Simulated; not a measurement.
# Magnetic order in a calculation of CaMn₂O₄

CaMn₂O₄, triclinic, space group P1̄ (No. 2). Collinear spins, LDA+U. Red arrows stand for moments up, blue ones for moments down; the arrows' direction in space is only a way to draw them. Other atoms are drawn small. Thin lines mark a cell that repeats in the calculation.

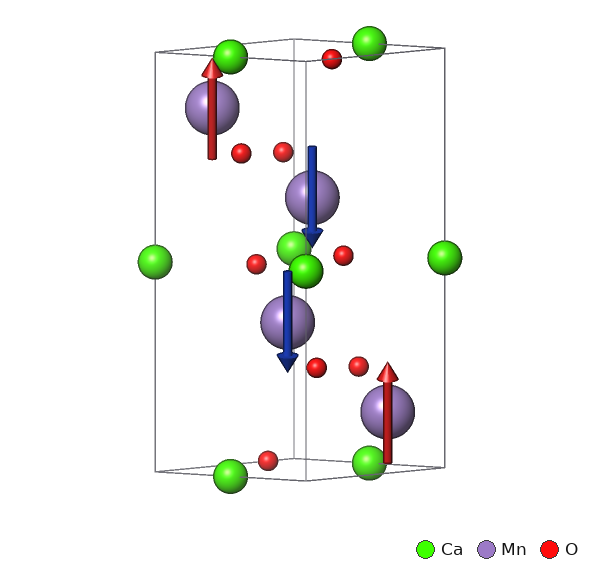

The Mn atoms carry 3.26 μB each, as the program attributes them to the atoms. Counted once each, as many moments point up as down, so the order is antiferromagnetic. Seen from any one Mn atom, the one Mn at 2.83 Å is parallel; the one Mn at 2.87 Å is antiparallel; the one Mn at 2.91 Å is antiparallel. One run doesn't tell whether another order has a lower energy.

Cost of the run (SCF, LDA+U, spin-polarised, CaMn2O4, 14 atoms, k-mesh 8×3×4, cutoff 420 eV): 23 s of wall time on 4 threads of Arm Neoverse V1, shared host.
